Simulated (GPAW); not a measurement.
# The two refractive indices of selenium

Selenium (Se), space group P3₁21 (No. 152); a = 4.366 Å and c = 4.954 Å. The run used LDA in GPAW, with local fields in the random-phase approximation (RPA), on a mesh of 18 × 18 × 18 k-points.

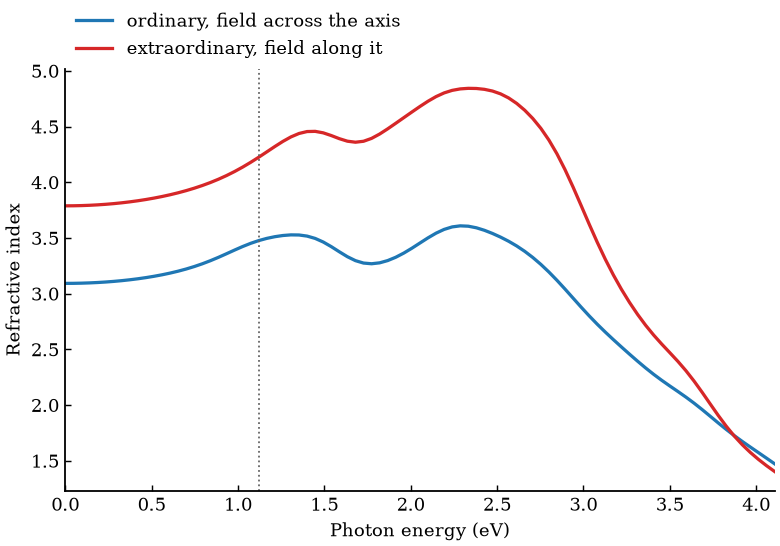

In this calculation the crystal is optically positive below the gap: light polarised along the optic axis sees the higher index, and the difference far below the gap is 0.696. At 1.0 eV, just below the smallest vertical gap on the mesh of 1.12 eV, it is 0.708. The dotted line marks that gap.

Small bumps, above all near the onset, can be left over from the k-mesh. The smallest gap of all, 0.91 eV on the mesh, is indirect; the weak absorption that sets in there needs phonons and is missing here. LDA as a rule gives too small a gap, and with it too large a refractive index.

Measured cost of this study's runs, whether or not they are used above (GPAW, LDA, Se, 3 atoms, cutoff 450 eV), all on 1 thread of Intel Xeon 6975P-C (Granite Rapids), shared host:

| run | k-mesh | local-field cutoff | wall time |
| --- | --- | --- | --- |
| SCF | 6×6×5 | – | 11 s |
| states at fixed density | 18×18×18 | – | 29 min |
| dielectric function | 18×18×18 | 100 eV | 4.1 min |

Each time is that of one step. Some steps read the files of earlier runs, which need not all be listed here.
